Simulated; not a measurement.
## Single-point calculation, with input and output: Pt

The run: single-point calculation of Pt (P2₁/m, 2 atoms in the cell). Method and program: DFT LDA, scalar-relativistic, plane waves, PAW, no spin polarisation.

The structure derives from a Materials Project entry.

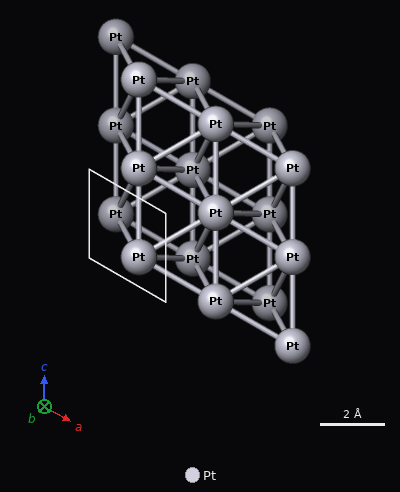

The structure (ball-and-stick view of the cell of the calculation, set on other vectors, repeated 3 × 1 × 3, along the b axis). Near neighbours in the crystal (not all of them lie inside the picture): Pt has 12 Pt at 2.78 to 2.93 Å.

Summary

```tsv
quantity	value
outcome	converged
space group (tolerance 0.01 Å)	P2₁/m (11)
electrons treated	36
free energy	−24489.7276 eV
Fermi energy	21.237 eV
gap on the k-point mesh	none (metallic)
pressure	−18.17 GPa
largest force (length of the vector)	0.040 eV/Å
hardware	1 thread of AMD EPYC (Zen 3), 32 GiB of memory available, shared host
wall time	32 s
peak memory	0.78 GiB
```

Notes

Spin–orbit coupling is left out, which matters for Pt. The cell is under a tension of 18.2 GPa at this level, so it is not at its equilibrium volume.

Input file
```yaml
crystal:
  lattice:
    - [2.7758989228, 0.0, 0.0]
    - [-1.3879494614, 2.4039989855, 0.0]
    - [0.0, 0.0, 4.7943324333]
  atoms:
    - { symbol: Pt, position: [0.6490534533, 0.3333333333, 0.75] }
    - { symbol: Pt, position: [0.3509465467, 0.6666666667, 0.25] }
basis:
  ecutwfc: 420
kpoints:
  mp_grid: { grid: [18, 18, 10] }
hamiltonian:
  xc: lda
scf:
  occupations: { method: gaussian, width: 0.15 }
output:
  forces: true
  stress: true
  eigenvalues: true
  write_density: true
  write_potential: true
  elf: true
  volumetric_format: npy
```

Launched with:
```bash
dft run input.yaml --threads 1 --pin off --max-ram 2048MiB --backend cpu --events-out ev --progress --plain --runs-dir out
```

What the program printed
```
Engine: dft, x86_64-unknown-linux-gnu
Pseudopotentials: kind: paw
Pseudopotential: Pt, paw, valence charge 18, recommended cutoff 420 eV (normal), Pt.paw
Functional definition: SPW92
  exchange = slater_x
  correlation = pw_c
Crystal: 2 atoms, lattice volume = 31.994 Å³
Basis set: ecut = 420 eV, 641 PW (Γ)
Bands: 22, of which v1, the nominal top of the filled ones, is band 18 counted from 1 (17 counted from 0)
Symmetry: 4 space group operations
Space group: P21/m (ITA 11), of the structure as read, at distance tolerance 3.2e-5 Å
k-points: 984 of 3240
Non-local potential: Pt, projectors of the file, l = 0: 3, l = 1: 2, l = 2: 2, l = 3: 1
PAW form: soft (Blöchl's): semilocal exchange-correlation on the pseudo side does not see the compensation charge
PAW frozen core: Pt, regenerated for the run's functional, and the local potential with it (the file was generated under x = pbe(κ = 0.804, μ = 0.2195149727645171), c = pbe(β = 0.06672455060314922))
PAW one-centre angular grid: Pt, 590 points (default); XC on 64 Gauss nodes
Initial density: superposition of atomic densities (neutral atoms: chi_scale 0, normalization atom), corrected by the library's trained network
Initial wavefunctions: pseudopotential atomic-orbital guess
Functional: x = slater, c = lda
SCF iter   1: F=—  HF=-24489.729472 eV  |F-HF|=—  |Δ(HF+E_count)|=         —  Δρ=9.37e-3  dr2=1.29e-2  ethr=1.77e-3  ⟨swp⟩=4.8  Hψ=81166  notcnv=0
preconditioner: auto → Kerker (q_TF=auto, 2.782 Å⁻¹)  [metal: Δε(μ)=0.001 eV  Ē_g=8.876 eV  σ=0.150 eV  W_gap=0.00  n_scr=10 (ndim 8)  ℏωp=29.4 eV  f_vac=0.000  D(μ)=3.73/eV (n_scr^D=42)]
SCF iter   2: F=—  HF=-24489.728352 eV  |F-HF|=—  |Δ(HF+E_count)|=   1.12e-3  Δρ=4.66e-3  dr2=3.10e-3  ethr=3.59e-5  ⟨swp⟩=2.2  Hψ=36174  notcnv=0
SCF iter   3: F=—  HF=-24489.727619 eV  |F-HF|=—  |Δ(HF+E_count)|=   7.33e-4  Δρ=5.23e-4  dr2=3.85e-5  ethr=8.60e-6  ⟨swp⟩=2.1  Hψ=29779  notcnv=0
SCF iter   4: F=—  HF=-24489.727622 eV  |F-HF|=—  |Δ(HF+E_count)|=   2.85e-6  Δρ=8.67e-5  dr2=1.93e-6  ethr=1.07e-7  ⟨swp⟩=2.5  Hψ=37709  notcnv=0
iter 5 did not close the SCF: its close was put off for the readings that it lacked (scf_convergence_deferred on its scf_iter line)
SCF iter   5: F=-24489.727621 eV  HF=-24489.727621 eV  |F-HF|=2.78e-8  |Δ(HF+E_count)|=   2.14e-7  Δρ=2.07e-5  dr2=8.20e-8  ethr=5.35e-9  ⟨swp⟩=1.8  Hψ=29139  notcnv=0
SCF iter   6: F=-24489.727621 eV  HF=-24489.727621 eV  |F-HF|=1.22e-9  |Δ(HF+E_count)|=   1.67e-8  Δρ=5.05e-6  dr2=4.90e-9  ethr=2.28e-10  ⟨swp⟩=5.1  Hψ=125001  notcnv=0
SCF 1 converged in 6 iterations: F = -24489.727621 eV  dr2 = 4.90e-9
  greatest PAW one-centre occupation: 1.000 electrons in one spin orbital (limit 2), on the Pt atom at site 1 (counted from 0), in its partial waves of l = 0
```

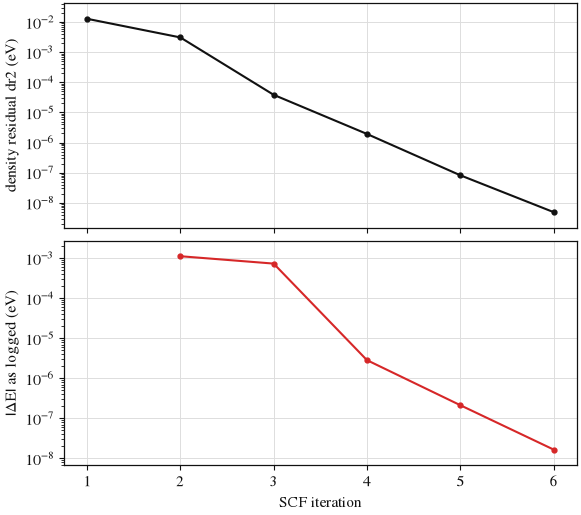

Convergence of the self-consistent field: density residual dr2 and size of the energy change against the SCF iteration. The residual falls at every step.

```
SCF converged after 6 iterations
Free energy (F): -24489.727621 eV
Harris-Foulkes:  -24489.727621 eV  (|F-HF|=1.22e-9)
Internal energy: -24489.684493 eV  (E = F + TS)
E sigma→0 (E₀):  -24489.706057 eV
Entropy (-TS):   -0.043129 eV (-21.564 meV/atom)
Fermi energy:    21.236520 eV
--- Per-component energies (eV) ---
  E_band       = -324.872999
  E_kinetic    = 1272.874859
  E_local      = -3097.234156  (includes V_loc(G=0)·N_el)
  E_nonlocal   = 413.925271
  E_hartree    = 1139.041852
  E_xc         = -519.189810
  E_vxc        = -603.410049  (∫ρ·V_xc dr)
  E_paw        = -18354.928030  (= ΣΔE_a)
  E_vpaw       = -589.110750  (= ΣTr[D̂ρ^β])
  E_aug_tail   = 0.000371  (compensation charges beyond the density's cutoff)
  E_ewald      = -5345.102589
  E_core_change = 0.927739  (= ΣΔE_core)
  E_smearing   = -0.043129  (= −TS)
  E_closure    = -0.000000  (closes the sum)
  Σ components = -24489.727621   (vs F -24489.727621, Δ=0.00e0)
--- Forces (eV/Å), atoms counted from 1 ---
  atom   1  Pt    -0.03212600    -0.02389141     0.00000000
  atom   2  Pt     0.03212600     0.02389141    -0.00000000
  max |Σ_I F_I| component: 3.47e-18 eV/Å
--- Stress (GPa, compression-positive) ---
      -18.713486      -0.022602      -0.000000
       -0.022602     -19.026654      -0.000000
       -0.000000      -0.000000     -16.782233
  P = ⅓ Tr σ = -18.1741 GPa (-181.741 kbar)
--- Band table (eV; the first three rows and the last of 984) ---
  k-point 0: bands = ["-77.1624", "-77.1439", "-31.3335", "-31.1636", "-31.1298", "-31.1151", "-31.1005", "-31.0116", "11.5978", "14.2691", "17.3445", "17.8387", "17.9113", "18.1969", "18.2938", "19.2583", "19.6448", "20.5698", "20.8408", "21.1894", "25.8365", "36.3351"]
  k-point 1: bands = ["-77.1619", "-77.1443", "-31.3258", "-31.1625", "-31.1291", "-31.1162", "-31.1012", "-31.0196", "11.6835", "14.2566", "17.3240", "17.8282", "17.8945", "18.1711", "18.2682", "19.3254", "19.7022", "20.1501", "20.8383", "21.1576", "26.4186", "36.0255"]
  k-point 2: bands = ["-77.1606", "-77.1456", "-31.3034", "-31.1591", "-31.1271", "-31.1196", "-31.1032", "-31.0426", "11.9340", "14.2035", "17.2718", "17.8099", "17.8574", "18.1022", "18.1979", "19.2495", "19.5207", "19.8634", "20.8219", "21.0606", "27.7948", "35.6078"]
  k-point 983: bands = ["-77.1314", "-77.1314", "-31.5109", "-31.5109", "-31.2059", "-31.2059", "-31.1081", "-31.1081", "14.7660", "14.7660", "16.1047", "16.1047", "19.4817", "19.4817", "20.6659", "20.6659", "21.6162", "21.6162", "22.6826", "22.6826", "27.6568", "27.6568"]
```

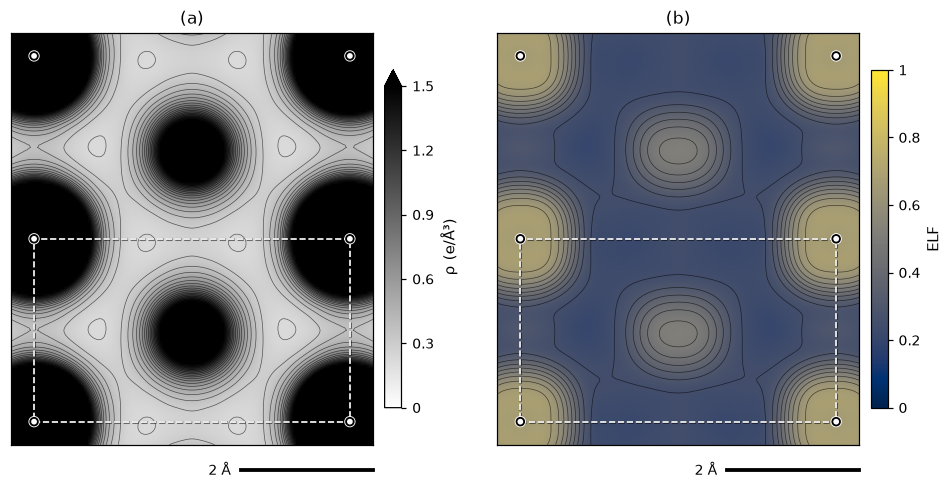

(a) valence pseudo-density; (b) electron localisation function on the (100) plane of the conventional cell. Circles mark the nuclei in the plane (Pt). Atoms in the plane: Pt. Pt–Pt (2.78 Å): ρ at the midpoint is about 0.38 e/Å³; the ELF is about 0.30 at the midpoint (no shared electron pair). Away from the nuclei the density in this plane falls to 0.22 e/Å³ at its lowest. The strong features right at Pt lie inside the PAW spheres (semicore, d or f shells) and say nothing about bonding. Core electrons are frozen (PAW), so the fields are smoothed inside the atomic spheres.

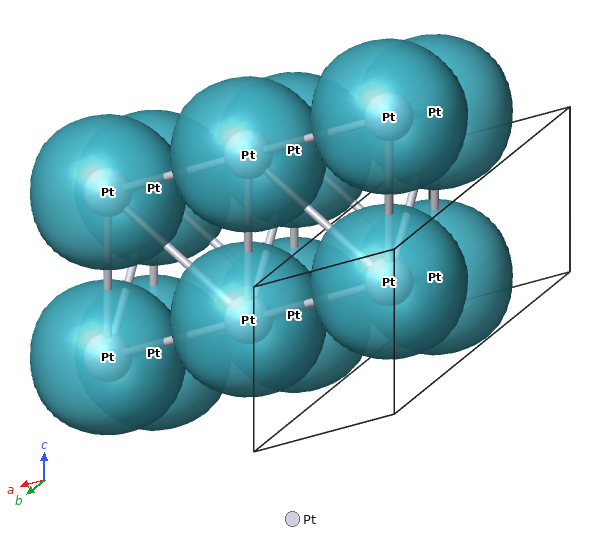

Isosurface of the valence charge density (pseudo) at 0.5 e/Å³ (cyan), seen at an oblique angle. Sticks mark near contacts. The outline is the cell set on symmetry axes. At this value the density breaks into separate islands; it holds about 85 % of the electrons treated as valence (semicore included). It is pinched off along the Pt–Pt (2.78 Å), Pt–Pt (2.84 Å), Pt–Pt (2.89 Å) and Pt–Pt (2.93 Å) contacts. On the grid the lowest density along these lines, outside the cores, is 0.37 e/Å³ (Pt–Pt, 2.78 Å), 0.34 e/Å³ (Pt–Pt, 2.84 Å), 0.31 e/Å³ (Pt–Pt, 2.89 Å) and 0.29 e/Å³ (Pt–Pt, 2.93 Å).
